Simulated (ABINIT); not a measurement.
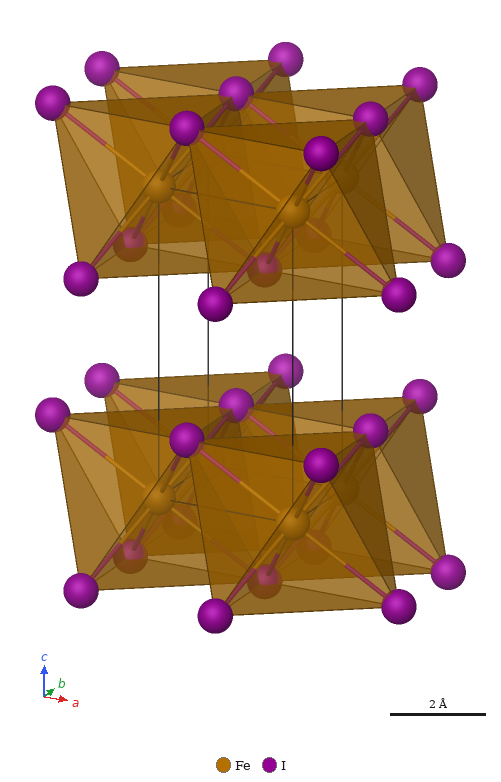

Fig. 1: The structure as given in the input (polyhedral view of the cell of the calculation, seen slightly off an axis; polyhedra are completed across the faces of the cell).

# Hubbard response calculation of FeI$_{2}$ (part 1 of 4)

- system: FeI$_{2}$ (P-3m1, 3 atoms in the cell)
- method: Kohn-Sham DFT of a periodic cell, PBEsol, DFT+U, unnamed-code PAW PBE default generated set, frozen core, spin-polarised (ABINIT 10.8.3)

The structure derives from an entry of the Crystallography Open Database.

### The input
```
ndtset 3

pp_dirpath "./"
pseudos "Fe.GGA_PBE-dft.xml, I.GGA_PBE-dft.xml"

acell 3*1.0 Angstrom
rprim
     4.0400000000     0.0000000000     0.0000000000
    -2.0200000000     3.4987426313     0.0000000000
     0.0000000000     0.0000000000     6.7500000000
ntypat 2
znucl 26 53
natom 3
typat 1 2 2
xred
            0.0            0.0            0.0
            2/3            1/3            3/4
            1/3            2/3            1/4

ecut 14.0
pawecutdg 28.0
pawxcdev 0

kptopt 2
ngkpt 4 4 2
nshiftk 1
shiftk 0.0 0.0 0.0

ixc -116133

nband 31
occopt 3
tsmear 0.00183747

nsppol 2
spinat
     0.0000000000     0.0000000000     3.0000000000
     0.0000000000     0.0000000000     0.0000000000
     0.0000000000     0.0000000000     0.0000000000
nsym 1

usepawu 1
lpawu 2 -1
upawu 0.0 0.0 eV
jpawu 0.0 0.0 eV
dmatpuopt 1

nstep 120
tolvrs 1.0e-9

prteig 0
prtebands 0
prtden 0
prtwf 0

irdwfk 1
macro_uj 1
pawujat 1
pawujv1 -0.1 eV
pawujv2 0.05 eV
pawujv3 0.1 eV
```

### File gs.abi
```
pp_dirpath "./"
pseudos "Fe.GGA_PBE-dft.xml, I.GGA_PBE-dft.xml"

acell 3*1.0 Angstrom
rprim
     4.0400000000     0.0000000000     0.0000000000
    -2.0200000000     3.4987426313     0.0000000000
     0.0000000000     0.0000000000     6.7500000000
ntypat 2
znucl 26 53
natom 3
typat 1 2 2
xred
            0.0            0.0            0.0
            2/3            1/3            3/4
            1/3            2/3            1/4

ecut 14.0
pawecutdg 28.0
pawxcdev 0

kptopt 2
ngkpt 4 4 2
nshiftk 1
shiftk 0.0 0.0 0.0

ixc -116133

nband 31
occopt 3
tsmear 0.00183747

nsppol 2
spinat
     0.0000000000     0.0000000000     3.0000000000
     0.0000000000     0.0000000000     0.0000000000
     0.0000000000     0.0000000000     0.0000000000
nsym 1

usepawu 1
lpawu 2 -1
upawu 0.0 0.0 eV
jpawu 0.0 0.0 eV
dmatpuopt 1

nstep 120
tolvrs 1.0e-9

prteig 0
prtebands 0
prtden 0
```

Command:
```bash
abinit gs.abi > log 2>&1
ln -s gso_WFK runi_DS1_WFK
ln -s gso_WFK runi_DS2_WFK
ln -s gso_WFK runi_DS3_WFK
abinit run.abi > log 2>&1
lruj runo_DS1_LRUJ.nc runo_DS2_LRUJ.nc runo_DS3_LRUJ.nc > lruj.log 2>&1
```

### Output
```
.Version 10.8.3 of ABINIT
 DATASET    1 : space group P1 (#  1); Bravais aP (primitive triclinic)
================================================================================
 Values of the parameters that define the memory need for DATASET  1.
     intxc =       0    ionmov =       0      iscf =      17    lmnmax =      32
     lnmax =       9     mgfft =      45  mpssoang =       4    mqgrid =    3039
     natom =       3  nloc_mem =       2    nspden =       2   nspinor =       1
    nsppol =       2      nsym =       1    n1xccc =       1    ntypat =       2
    occopt =       3   xclevel =       2
       mpw =        1630          nfft =       32805          nkpt =          20
 PAW method is used; the additional fine FFT grid is defined by:
   mgfftf=        64    nfftf =    102400
================================================================================
================================================================================

 DATASET    2 : space group P1 (#  1); Bravais aP (primitive triclinic)
================================================================================
 Values of the parameters that define the memory need for DATASET  2.
     intxc =       0    ionmov =       0      iscf =      17    lmnmax =      32
     lnmax =       9     mgfft =      45  mpssoang =       4    mqgrid =    3039
     natom =       3  nloc_mem =       2    nspden =       2   nspinor =       1
    nsppol =       2      nsym =       1    n1xccc =       1    ntypat =       2
    occopt =       3   xclevel =       2
       mpw =        1630          nfft =       32805          nkpt =          20
 PAW method is used; the additional fine FFT grid is defined by:
   mgfftf=        64    nfftf =    102400
================================================================================
================================================================================

 DATASET    3 : space group P1 (#  1); Bravais aP (primitive triclinic)
================================================================================
 Values of the parameters that define the memory need for DATASET  3.
     intxc =       0    ionmov =       0      iscf =      17    lmnmax =      32
     lnmax =       9     mgfft =      45  mpssoang =       4    mqgrid =    3039
     natom =       3  nloc_mem =       2    nspden =       2   nspinor =       1
    nsppol =       2      nsym =       1    n1xccc =       1    ntypat =       2
    occopt =       3   xclevel =       2
       mpw =        1630          nfft =       32805          nkpt =          20
 PAW method is used; the additional fine FFT grid is defined by:
   mgfftf=        64    nfftf =    102400
================================================================================
================================================================================

--------------------------------------------------------------------------------
------------- Echo of variables that govern the present computation ------------
--------------------------------------------------------------------------------
 -outvars: echo values of preprocessed input variables --------
            acell      1.8897261259E+00  1.8897261259E+00  1.8897261259E+00 Bohr
              amu      5.58470000E+01  1.26904470E+02
         atvshift1      -0.00367   -0.00367   -0.00367   -0.00367   -0.00367
                        -0.00367   -0.00367   -0.00367   -0.00367   -0.00367
                         0.00000    0.00000    0.00000    0.00000    0.00000
                         0.00000    0.00000    0.00000    0.00000    0.00000
                         0.00000    0.00000    0.00000    0.00000    0.00000
                         0.00000    0.00000    0.00000    0.00000    0.00000
         atvshift2       0.00184    0.00184    0.00184    0.00184    0.00184
                         0.00184    0.00184    0.00184    0.00184    0.00184
                         0.00000    0.00000    0.00000    0.00000    0.00000
                         0.00000    0.00000    0.00000    0.00000    0.00000
                         0.00000    0.00000    0.00000    0.00000    0.00000
                         0.00000    0.00000    0.00000    0.00000    0.00000
         atvshift3       0.00367    0.00367    0.00367    0.00367    0.00367
                         0.00367    0.00367    0.00367    0.00367    0.00367
                         0.00000    0.00000    0.00000    0.00000    0.00000
                         0.00000    0.00000    0.00000    0.00000    0.00000
                         0.00000    0.00000    0.00000    0.00000    0.00000
                         0.00000    0.00000    0.00000    0.00000    0.00000
           diemix      4.50000000E-01
        dmatpuopt           1
             ecut      1.40000000E+01 Hartree
           irdwfk           1
              ixc     -116133
           jdtset        1    2    3
           kptopt           2
         kptrlatt        4    0    0      0    4    0      0    0    2
          kptrlen      2.55113027E+01
            lpawu           2      -1
         macro_uj        1
            natom           3
            nband          31
        natvshift        5
           ndtset           3
            ngfft          27      27      45
          ngfftdg          40      40      64
             nkpt          20
           nspden           2
           nsppol           2
            nstep         120
             nsym           1
           ntypat           2
           occopt           3
        pawecutdg      2.80000000E+01 Hartree
           pawujv1    -3.6749322176E-03 Hartree
           pawujv2     1.8374661088E-03 Hartree
           pawujv3     3.6749322176E-03 Hartree
         pawxcdev           0
           prtden           0
        prtebands           0
           prteig           0
            prtwf           0
            rprim      4.0400000000E+00  0.0000000000E+00  0.0000000000E+00
                      -2.0200000000E+00  3.4987426313E+00  0.0000000000E+00
                       0.0000000000E+00  0.0000000000E+00  6.7500000000E+00
          spgroup           1
           spinat      0.0000000000E+00  0.0000000000E+00  3.0000000000E+00
                       0.0000000000E+00  0.0000000000E+00  0.0000000000E+00
                       0.0000000000E+00  0.0000000000E+00  0.0000000000E+00
           tolvrs      1.00000000E-09
           tsmear      1.83747000E-03 Hartree
            typat      1  2  2
          usepawu           1
           useylm           1
           xangst      0.0000000000E+00  0.0000000000E+00  0.0000000000E+00
                       2.0200000000E+00  1.1662475438E+00  5.0625000000E+00
                      -6.4018178665E-17  2.3324950875E+00  1.6875000000E+00
            xcart      0.0000000000E+00  0.0000000000E+00  0.0000000000E+00
                       3.8172467743E+00  2.2038884527E+00  9.5667385124E+00
                      -1.2097682476E-16  4.4077769055E+00  3.1889128375E+00
             xred      0.0000000000E+00  0.0000000000E+00  0.0000000000E+00
                       6.6666666667E-01  3.3333333333E-01  7.5000000000E-01
                       3.3333333333E-01  6.6666666667E-01  2.5000000000E-01
            znucl       26.00000   53.00000

================================================================================

 chkinp: Checking input parameters for consistency, jdtset=   1.

 chkinp: Checking input parameters for consistency, jdtset=   2.

 chkinp: Checking input parameters for consistency, jdtset=   3.

================================================================================
== DATASET  1 ==================================================================

--- !DatasetInfo
iteration_state: {dtset: 1, }
dimensions: {natom: 3, nkpt: 20, mband: 31, nsppol: 2, nspinor: 1, nspden: 2, mpw: 1630, }
cutoff_energies: {ecut:  14.0, pawecutdg:  28.0, }
electrons: {nelect:   5.00000000E+01, charge:   0.00000000E+00, occopt:   3.00000000E+00, tsmear:   1.83747000E-03, }
meta: {optdriver: 0, ionmov: 0, optcell: 0, iscf: 17, paral_kgb: 0, }
...

 Real(R)+Recip(G) space primitive vectors, cartesian coordinates (Bohr,Bohr^-1):
 R(1)=  7.6344935  0.0000000  0.0000000  G(1)=  0.1309845  0.0756239  0.0000000
 R(2)= -3.8172468  6.6116654  0.0000000  G(2)=  0.0000000  0.1512478  0.0000000
 R(3)=  0.0000000  0.0000000 12.7556513  G(3)=  0.0000000  0.0000000  0.0783966
 Unit cell volume ucvol=  6.4386340E+02 bohr^3
 Angles (23,13,12)=  9.00000000E+01  9.00000000E+01  1.20000000E+02 degrees

 Coarse grid specifications (used for wave-functions):

 getcut: wavevector=  0.0000  0.0000  0.0000  ngfft=  27  27  45
         ecut(hartree)=     14.000   => boxcut(ratio)=   2.02391

 Fine grid specifications (used for densities):

 getcut: wavevector=  0.0000  0.0000  0.0000  ngfft=  40  40  64
         ecut(hartree)=     28.000   => boxcut(ratio)=   2.10636

--- Pseudopotential description ------------------------------------------------
- pspini: atom type   1  psp file is ./Fe.GGA_PBE-dft.xml
 Pseudopotential format is: paw10
 basis_size (lnmax)=  9 (lmn_size= 31), orbitals=   0   0   0   1   1   2   2   2   3
 Spheres core radius: rc_sph= 2.63805767
 Shapefunction is NUMERIC type: directly read from atomic data file
 Radius for shape functions =  2.63805767
 Compensation charge density is not taken into account in XC energy/potential

- pspini: atom type   2  psp file is ./I.GGA_PBE-dft.xml
 Pseudopotential format is: paw10
 basis_size (lnmax)=  8 (lmn_size= 32), orbitals=   0   0   1   1   2   2   3   3
 Spheres core radius: rc_sph= 2.63805767
 Shapefunction is NUMERIC type: directly read from atomic data file
 Radius for shape functions =  2.63805767
 Compensation charge density is not taken into account in XC energy/potential

   7.60784815E+03                                ecore*ucvol(ha*bohr**3)
--------------------------------------------------------------------------------

-inwffil : will read wavefunctions from disk file runi_DS1_WFK

 ******************************************
 DFT+U Method used: FLL
 ******************************************

================================================================================

--- !BeginCycle
iteration_state: {dtset: 1, }
solver: {iscf: 17, nstep: 120, nline: 4, wfoptalg: 10, }
tolerances: {tolvrs: 1.00E-09, }
...

     iter   Etot(hartree)      deltaE(h)  residm     nres2   difmagsph maxmagsph
 ETOT  1  -348.95538043132    -3.490E+02 1.123E-04 9.647E-03 3.476E+00 3.476E+00
 ETOT  2  -348.95536936141     1.107E-05 9.986E-05 1.052E-02 1.829E-02 3.494E+00
 ETOT  3  -348.95535136754     1.799E-05 1.520E-05 2.163E-04 8.133E-03 3.486E+00
 ETOT  4  -348.95535170969    -3.421E-07 6.346E-05 1.377E-05 7.113E-04 3.487E+00
 ETOT  5  -348.95535178255    -7.286E-08 1.176E-05 5.668E-06 1.884E-04 3.487E+00
 ETOT  6  -348.95535190964    -1.271E-07 4.827E-05 2.481E-06 6.992E-05 3.487E+00
 ETOT  7  -348.95535194964    -4.000E-08 9.017E-06 2.017E-06 1.812E-04 3.487E+00
 ETOT  8  -348.95535198986    -4.022E-08 3.668E-05 6.213E-07 4.946E-06 3.487E+00
 ETOT  9  -348.95535201183    -2.197E-08 6.915E-06 3.266E-07 6.000E-05 3.487E+00
 ETOT 10  -348.95535203177    -1.994E-08 2.738E-05 1.247E-07 1.289E-05 3.487E+00
 ETOT 11  -348.95535203917    -7.400E-09 5.212E-06 2.433E-08 2.761E-05 3.487E+00
 ETOT 12  -348.95535204096    -1.798E-09 2.045E-05 4.645E-09 6.368E-06 3.487E+00
 ETOT 13  -348.95535204119    -2.263E-10 3.888E-06 1.707E-09 1.501E-06 3.487E+00
 ETOT 14  -348.95535204125    -6.145E-11 1.520E-05 3.258E-10 9.076E-07 3.487E+00

 At SCF step   14       nres2   =  3.26E-10 < tolvrs=  1.00E-09 =>converged.

 Cartesian components of stress tensor (hartree/bohr^3)
  sigma(1 1)=  1.21109676E-04  sigma(3 2)=  6.61631812E-10
  sigma(2 2)=  1.21109397E-04  sigma(3 1)= -1.15898789E-09
  sigma(3 3)=  1.33709468E-04  sigma(2 1)= -1.87844999E-10

--- !ResultsGS
iteration_state: {dtset: 1, }
comment   : Summary of ground state results
lattice_vectors:
- [  7.6344935,   0.0000000,   0.0000000, ]
- [ -3.8172468,   6.6116654,   0.0000000, ]
- [  0.0000000,   0.0000000,  12.7556513, ]
lattice_lengths: [   7.63449,    7.63449,   12.75565, ]
lattice_angles: [ 90.000,  90.000, 120.000, ] # degrees, (23, 13, 12)
lattice_volume:   6.4386340E+02
convergence: {deltae: -6.145E-11, res2:  3.258E-10, residm:  1.520E-05, diffor: null, }
etotal    :  -3.48955352E+02
entropy   :   0.00000000E+00
fermie    :   4.12366956E-02
cartesian_stress_tensor: # hartree/bohr^3
- [  1.21109676E-04,  -1.87844999E-10,  -1.15898789E-09, ]
- [ -1.87844999E-10,   1.21109397E-04,   6.61631812E-10, ]
- [ -1.15898789E-09,   6.61631812E-10,   1.33709468E-04, ]
pressure_GPa:  -3.6867E+00
xred      :
- [  0.0000E+00,   0.0000E+00,   0.0000E+00, Fe]
- [  6.6667E-01,   3.3333E-01,   7.5000E-01,  I]
- [  3.3333E-01,   6.6667E-01,   2.5000E-01,  I]
cartesian_forces: # hartree/bohr
- [  5.58726522E-08,   5.56964623E-08,   1.80099226E-07, ]
- [ -8.59903285E-08,   7.05620129E-09,   1.49267992E-02, ]
- [  3.01176763E-08,  -6.27526636E-08,  -1.49269793E-02, ]
force_length_stats: {min:   1.96620397E-07, max:   1.49269793E-02, mean:   9.95132506E-03, }
...

 Integrated electronic and magnetization densities in atomic spheres:
 ------------------------------------------------------------------------------------------------------------
 Radius=ratsph(iatom), smearing ratsm=  0.0000. Diff(up-dn)=approximate z local magnetic moment.
    Atom    Radius    up_density   dn_density  Total(up+dn)  Diff(up-dn)
    1 Fe   2.63806     9.239273     5.752542     14.991815     3.486730
    2  I   2.63806     7.610129     7.426143     15.036272     0.183985
    3  I   2.63806     7.610129     7.426143     15.036272     0.183985
 ------------------------------------------------------------------------------------------------------------
  Sum:                24.459530    20.604829     45.064360     3.854701
 Total magnetization (from the atomic spheres):                3.854701
 Total magnetization (exact up - dn):                          3.999974

 ---------- DFT+U DATA ---------------------------------------------------

 ====== For Atom     1, occupations for correlated orbitals. lpawu =   2

 Atom   1. Occ. for lpawu and for spin  1 =   4.61287
 Atom   1. Occ. for lpawu and for spin  2 =   1.29330
 => On atom   1,  local Mag. for lpawu is       -3.319570

 == Occupation matrix for correlated orbitals:

 Occupation matrix for spin  1
     0.92076   -0.00000    0.00000   -0.00706   -0.00000
    -0.00000    0.92648   -0.00000   -0.00000   -0.00706
     0.00000   -0.00000    0.91840    0.00000   -0.00000
    -0.00706   -0.00000    0.00000    0.92648   -0.00000
    -0.00000   -0.00706   -0.00000   -0.00000    0.92076
```

Cost: the ABINIT run behind this (3 atoms in its input) took 14 min (wall time) on one thread of Arm Neoverse V2. The host was shared with other jobs, which can slow a run.
